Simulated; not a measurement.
**C₄H₁₂Ge: a spread of methods and bases**

Aim: run C₄H₁₂Ge under a spread of inputs, and see what each costs and gives.

Computed with an electronic-structure code, Gaussian basis. Level: the settings change from run to run.

### 1 The relaxed structure

The geometry comes from an earlier relaxation with PBE0-D4 in a triple-zeta def2 set; it is a stationary point, not always the lowest conformer.

SMILES `CC(C)[CH2][GeH3]`, 17 atoms, charge 0, spin multiplicity 1.

Atoms are counted from 1 here; the program's logs count them from 0.

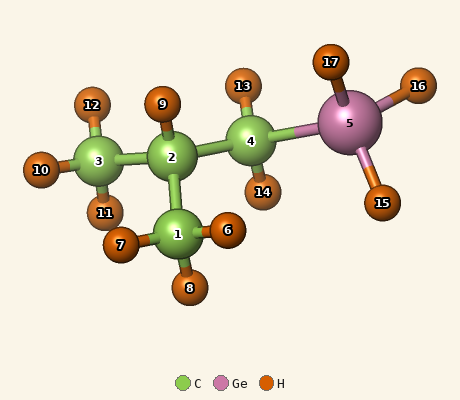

The geometry (carbon green, germanium pink, hydrogen orange); atoms are numbered from 1 in the order of the file.

### 2 B3LYP/def2-TZVP

Set apart from the defaults: atoms shaken by 0.03 Å, D4 dispersion, high accuracy.

Contents of in.yaml:

```yaml
crystal:
  periodic: [false, false, false]
  atoms:
    - {symbol: C, position_ang: [0.228919, 1.064177, -1.181703]}
    - {symbol: C, position_ang: [0.728198, 0.102029, -0.088643]}
    - {symbol: C, position_ang: [1.742923, -0.890924, -0.632553]}
    - {symbol: C, position_ang: [-0.458324, -0.699894, 0.498176]}
    - {symbol: Ge, position_ang: [-1.855122, 0.345704, 1.398979]}
    - {symbol: H, position_ang: [-0.458282, 1.832092, -0.771095]}
    - {symbol: H, position_ang: [1.148285, 1.597057, -1.529766]}
    - {symbol: H, position_ang: [-0.261315, 0.513965, -1.965971]}
    - {symbol: H, position_ang: [1.183853, 0.627503, 0.731243]}
    - {symbol: H, position_ang: [2.564131, -0.337138, -1.087406]}
    - {symbol: H, position_ang: [1.302510, -1.507172, -1.454121]}
    - {symbol: H, position_ang: [2.031135, -1.627258, 0.143946]}
    - {symbol: H, position_ang: [-0.151605, -1.503392, 1.229657]}
    - {symbol: H, position_ang: [-1.052934, -1.248791, -0.274016]}
    - {symbol: H, position_ang: [-2.708494, 1.185066, 0.376126]}
    - {symbol: H, position_ang: [-2.721943, -0.529092, 2.268873]}
    - {symbol: H, position_ang: [-1.149292, 1.360080, 2.390980]}
basis:
  gaussian: {orbitals: def2-TZVP}
hamiltonian: {xc: {name: B3LYP}, dispersion: d4}
accuracy: high
output: {forces: true}
```

Run with:

```
dft run in.yaml --threads 4 --pin off --events-out ev --progress --plain --max-ram 11315MiB
```

What it wrote, cut to the lines that bear on the results:

```text
Functional definition: B3LYP
  name "B3LYP"
  cite "Stephens, Devlin, Chabalowski & Frisch, J. Phys. Chem. 98, 11623 (1994) doi:10.1021/j100096a001"
  cite "Becke, Phys. Rev. A 38, 3098 (1988) doi:10.1103/PhysRevA.38.3098"
  cite "Lee, Yang & Parr, Phys. Rev. B 37, 785 (1988) doi:10.1103/PhysRevB.37.785"
  cite "Vosko, Wilk & Nusair, Can. J. Phys. 58, 1200 (1980) doi:10.1139/p80-159"
[...]
4660 factors; integrals over basis functions are off by at most 2.0e-8 eV
[...]
mean field -60865.10728886 eV, -2236.7514370140 hartree, gradient 7.1e-8 eV, S^2 0.000000; 0 other end points of the search recorded, 0 dependent functions left out
[...]
reference -60865.10734247 eV, -2236.7514389841 hartree; 34, 34 occupied and 210, 210 virtual orbitals, 4660 factors
Total energy: -60865.68051720 eV, -2236.7725027671 hartree
Atom 0 at     0.228919     1.064177    -1.181703 Å, force     1.305830     0.962105     1.169069 eV/Å
Atom 1 at     0.728198     0.102029    -0.088643 Å, force    -1.485324    -1.290111    -0.228825 eV/Å
Atom 2 at     1.742923    -0.890924    -0.632553 Å, force    -0.389096    -0.655760    -0.662312 eV/Å
Atom 3 at    -0.458324    -0.699894     0.498176 Å, force    -0.627188    -1.041485     0.282461 eV/Å
Atom 4 at    -1.855122     0.345704     1.398979 Å, force     0.550217     1.278902     0.138921 eV/Å
Atom 5 at    -0.458282     1.832092    -0.771095 Å, force     0.307438    -0.443755    -0.287253 eV/Å
Atom 6 at     1.148285     1.597057    -1.529766 Å, force    -0.899818    -0.249531    -0.289719 eV/Å
Atom 7 at    -0.261315     0.513965    -1.965971 Å, force    -0.094622    -0.086187    -0.479983 eV/Å
Atom 8 at     1.183853     0.627503     0.731243 Å, force     0.250617     0.573203     0.324900 eV/Å
Atom 9 at     2.564131    -0.337138    -1.087406 Å, force     0.451010    -0.305015     0.275518 eV/Å
Atom 10 at     1.302510    -1.507172    -1.454121 Å, force     0.126632     0.460499     0.458612 eV/Å
Atom 11 at     2.031135    -1.627258     0.143946 Å, force     0.317451     0.618338    -0.369139 eV/Å
Atom 12 at    -0.151605    -1.503392     1.229657 Å, force    -0.022066     0.856664    -0.660819 eV/Å
Atom 13 at    -1.052934    -1.248791    -0.274016 Å, force     0.754324     0.308498     0.156252 eV/Å
Atom 14 at    -2.708494     1.185066     0.376126 Å, force     0.198942    -0.346916     0.383448 eV/Å
Atom 15 at    -2.721943    -0.529092     2.268873 Å, force    -0.449391    -0.380713     0.174405 eV/Å
Atom 16 at    -1.149292     1.360080     2.390980 Å, force    -0.294956    -0.258736    -0.385536 eV/Å
Dipole moment:     0.115562    -0.113206    -0.107741 e Å
```

It took 33 s on 4 threads of Arm Neoverse V1, shared host; peak memory 2 GiB.

Largest force 1.999 eV/Å, dipole 0.93 D.

### 3 B2PLYP/def2-mTZVP

Set apart from the defaults: density fitting with def2-universal-jkfit, a grid of angular degree 47, high accuracy.

Contents of in.yaml:

```yaml
crystal:
  periodic: [false, false, false]
  atoms:
    - {symbol: C, position_ang: [0.246933, 1.045431, -1.142505]}
    - {symbol: C, position_ang: [0.681089, 0.038848, -0.086836]}
    - {symbol: C, position_ang: [1.711180, -0.926080, -0.659244]}
    - {symbol: C, position_ang: [-0.505251, -0.729089, 0.492888]}
    - {symbol: Ge, position_ang: [-1.843058, 0.365398, 1.422117]}
    - {symbol: H, position_ang: [-0.436453, 1.796380, -0.738144]}
    - {symbol: H, position_ang: [1.108396, 1.572553, -1.559653]}
    - {symbol: H, position_ang: [-0.266757, 0.541260, -1.967540]}
    - {symbol: H, position_ang: [1.158729, 0.592908, 0.731913]}
    - {symbol: H, position_ang: [2.585224, -0.392648, -1.042603]}
    - {symbol: H, position_ang: [1.282201, -1.500952, -1.486235]}
    - {symbol: H, position_ang: [2.054402, -1.636547, 0.097004]}
    - {symbol: H, position_ang: [-0.152808, -1.473700, 1.213441]}
    - {symbol: H, position_ang: [-1.016718, -1.284542, -0.301408]}
    - {symbol: H, position_ang: [-2.717844, 1.167441, 0.441251]}
    - {symbol: H, position_ang: [-2.768395, -0.537235, 2.258974]}
    - {symbol: H, position_ang: [-1.140070, 1.360174, 2.366882]}
basis:
  gaussian: {orbitals: def2-mTZVP, fitting: {mean_field: def2-universal-jkfit}, final_grid: {core_spheres: 20, valence_spheres: 16, degree: 47}}
hamiltonian: {xc: {name: B2PLYP}}
accuracy: high
```

Launched as before.

What it wrote, cut to the lines that bear on the results:

```text
Functional definition: B2PLYP
  name "B2PLYP"
  cite "Grimme, J. Chem. Phys. 124, 034108 (2006) doi:10.1063/1.2148954"
  cite "Becke, Phys. Rev. A 38, 3098 (1988) doi:10.1103/PhysRevA.38.3098"
  cite "Lee, Yang & Parr, Phys. Rev. B 37, 785 (1988) doi:10.1103/PhysRevB.37.785"
[...]
782 factors; integrals over basis functions are off by at most 6.0e-1 eV
[...]
mean field -60839.96911783 eV, -2235.8276262681 hartree, gradient 1.4e-8 eV, S^2 0.000000; 0 other end points of the search recorded, 0 dependent functions left out
13 core orbitals not correlated: weight in the atoms' cores, before any rotation towards them, 1.000 or more for the frozen orbitals, at most 0.000 for the correlated occupied ones
reference -60839.96915177 eV, -2235.8276275154 hartree; 21, 21 occupied and 114, 114 virtual orbitals, 782 factors
second order -25.52272585 eV of doubles, -0.00000000 eV of singles
Total energy: -60846.86028775 eV, -2236.0808720917 hartree
```

Run time: 5.5 s. Hardware: 4 threads of Arm Neoverse V1, shared host; peak memory 0.31 GiB.

### 4 revPBE0/def2-mTZVPP

This run has the search for lower states set to off.

Changes to in.yaml since step 3:

```diff
@@ -21,4 +21,4 @@
 basis:
-  gaussian: {orbitals: def2-mTZVP, fitting: {mean_field: def2-universal-jkfit}, final_grid: {core_spheres: 20, valence_spheres: 16, degree: 47}}
-hamiltonian: {xc: {name: B2PLYP}}
-accuracy: high
+  gaussian: {orbitals: def2-mTZVPP}
+hamiltonian: {xc: {name: revPBE0}}
+scf: {lower_state_search: off}
```

Launched as before.

What it wrote, cut to the lines that bear on the results:

```text
Functional definition: revPBE0
  name "revPBE0"
  cite "Zhang & Yang, Phys. Rev. Lett. 80, 890 (1998) doi:10.1103/PhysRevLett.80.890"
  cite "Adamo & Barone, J. Chem. Phys. 110, 6158 (1999) doi:10.1063/1.478522"
  cite "Perdew, Burke & Ernzerhof, Phys. Rev. Lett. 77, 3865 (1996) doi:10.1103/PhysRevLett.77.3865"
[...]
1821 factors; their error is unknown
[...]
mean field -60857.83598370 eV, -2236.4842214782 hartree, gradient 2.9e-6 eV, S^2 0.000000; 0 other end points of the search recorded, 0 dependent functions left out
reference -60857.83602370 eV, -2236.4842229482 hartree; 34, 34 occupied and 138, 138 virtual orbitals, 1821 factors
Total energy: -60857.83602370 eV, -2236.4842229482 hartree
Checks for a lower state left out: stability, starts, cluster_reference, orbital_swaps, neighbouring_geometries, increment
```

Wall time 1.8 s (4 threads of Arm Neoverse V1, shared host); peak memory 0.41 GiB.

### 5 PBE0-DH/STO-3G

Changes to in.yaml since step 4:

```diff
@@ -21,4 +21,3 @@
 basis:
-  gaussian: {orbitals: def2-mTZVPP}
-hamiltonian: {xc: {name: revPBE0}}
-scf: {lower_state_search: off}
+  gaussian: {orbitals: STO-3G}
+hamiltonian: {xc: {name: PBE0-DH}}
```

Launched as before.

What it wrote, cut to the lines that bear on the results:

```text
Functional definition: PBE0-DH
  name "PBE0-DH"
  cite "Brémond & Adamo, J. Chem. Phys. 135, 024106 (2011) doi:10.1063/1.3604569"
  cite "Perdew, Burke & Ernzerhof, Phys. Rev. Lett. 77, 3865 (1996) doi:10.1103/PhysRevLett.77.3865"
[...]
637 factors; integrals over basis functions are off by at most 3.6e-5 eV
[...]
mean field -60146.49914177 eV, -2210.3430746987 hartree, gradient 2.9e-6 eV, S^2 0.000000; 0 other end points of the search recorded, 0 dependent functions left out
13 core orbitals not correlated: weight in the atoms' cores, before any rotation towards them, 1.000 or more for the frozen orbitals, at most 0.000 for the correlated occupied ones
reference -60146.49915544 eV, -2210.3430752010 hartree; 21, 21 occupied and 16, 16 virtual orbitals, 637 factors
second order -8.69680031 eV of doubles, -0.00000000 eV of singles
Total energy: -60147.58625548 eV, -2210.3830253906 hartree
```

It took 1.2 s on 4 threads of Arm Neoverse V1, shared host.

### 6 SVWN5/6-31G*

Set apart from the defaults: unrestricted orbitals, a grid of angular degree 47, high accuracy.

Changes to in.yaml since step 5:

```diff
@@ -21,3 +21,6 @@
 basis:
-  gaussian: {orbitals: STO-3G}
-hamiltonian: {xc: {name: PBE0-DH}}
+  gaussian: {orbitals: "6-31G*", final_grid: {core_spheres: 20, valence_spheres: 16, degree: 47}}
+magnetization: {spin_polarized: true, initial_magnetization: 0}
+hamiltonian: {xc: {name: SVWN5}}
+accuracy: high
+output: {forces: true}
```

Launched as before.

What it wrote, cut to the lines that bear on the results:

```text
Functional definition: SVWN5
  name "SVWN5"
  cite "Dirac, Proc. Camb. Phil. Soc. 26, 376 (1930) doi:10.1017/S0305004100016108"
  cite "Slater, Phys. Rev. 81, 385 (1951) doi:10.1103/PhysRev.81.385"
  cite "Vosko, Wilk & Nusair, Can. J. Phys. 58, 1200 (1980) doi:10.1139/p80-159"
[...]
2850 factors; integrals over basis functions are off by at most 7.6e-9 eV
[...]
mean field -60727.01008721 eV, -2231.6764584591 hartree, gradient 2.0e-8 eV, S^2 0.000000; 0 other end points of the search recorded, 0 dependent functions left out
[...]
reference -60727.01009123 eV, -2231.6764586067 hartree; 34, 34 occupied and 85, 85 virtual orbitals, 2850 factors
Total energy: -60727.01009123 eV, -2231.6764586067 hartree
Atom 0 at     0.246933     1.045431    -1.142505 Å, force     0.169917    -0.393714     0.409340 eV/Å
[...]
Atom 7 at    -0.266757     0.541260    -1.967540 Å, force    -0.200088    -0.219366    -0.321827 eV/Å
Atom 8 at     1.158729     0.592908     0.731913 Å, force     0.174527     0.222792     0.334518 eV/Å
Atom 9 at     2.585224    -0.392648    -1.042603 Å, force     0.330416     0.213661    -0.156656 eV/Å
Atom 10 at     1.282201    -1.500952    -1.486235 Å, force    -0.181457    -0.220931    -0.331047 eV/Å
Atom 11 at     2.054402    -1.636547     0.097004 Å, force     0.132956    -0.290986     0.298371 eV/Å
Atom 12 at    -0.152808    -1.473700     1.213441 Å, force     0.127526    -0.280108     0.295373 eV/Å
Atom 13 at    -1.016718    -1.284542    -0.301408 Å, force    -0.210431    -0.193033    -0.320399 eV/Å
Atom 14 at    -2.717844     1.167441     0.441251 Å, force    -0.064775     0.069104    -0.069658 eV/Å
Atom 15 at    -2.768395    -0.537235     2.258974 Å, force    -0.073056    -0.053914     0.066033 eV/Å
Atom 16 at    -1.140070     1.360174     2.366882 Å, force     0.049259     0.071952     0.066160 eV/Å
Dipole moment:     0.147502    -0.089144    -0.094066 e Å
```

Run time: 6.5 s. Hardware: 4 threads of Arm Neoverse V1, shared host; peak memory 0.44 GiB.

Largest force 0.614 eV/Å, dipole 0.94 D, ⟨S²⟩ 0.000.

[end of part 1 of 2]
